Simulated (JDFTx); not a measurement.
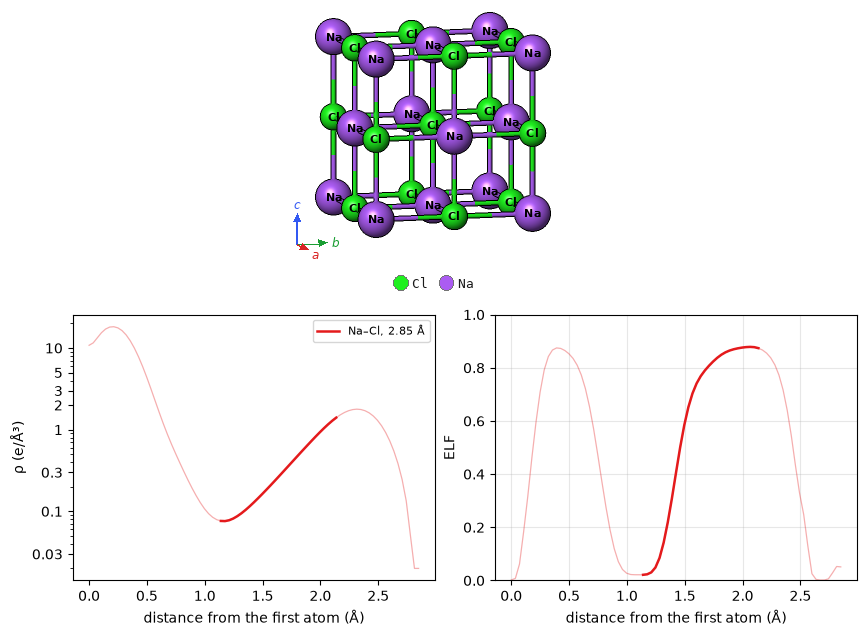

The picture shows: NaCl. Valence pseudo-density and electron localisation function along straight lines between neighbouring atoms. Thin, pale parts lie inside the atomic spheres. The structure is drawn too.

Space group Fm-3m; a structure from a database of computed crystals, not necessarily the ambient phase.

Computed with Kohn-Sham DFT of a periodic cell, PBE, PseudoDojo-SR-PBE-0.5-standard in JDFTx 1.7.0 (patched build).

In a pseudopotential calculation such maps are meaningful between the atoms, not at the nuclei.

Q: What kind of bonding do the profiles show?

A: Na–Cl (2.85 Å): ρ at the midpoint is about 0.13 e/Å³, with its minimum of 0.08 e/Å³ about 1.2 Å from Na; the ELF peaks at about 0.90 in the valence shell of Cl, 0.8 Å from its nucleus, and falls to about 0 next to Na: a closed-shell, largely ionic contact.

Run time: the PBE equation of state behind this (2 atoms in its input) needed 81 s of wall time on one thread of Arm Neoverse V2. The command was `jdftx -c 1 -i NaCl.in -o NaCl.out`. The host was shared, so the time is rough.
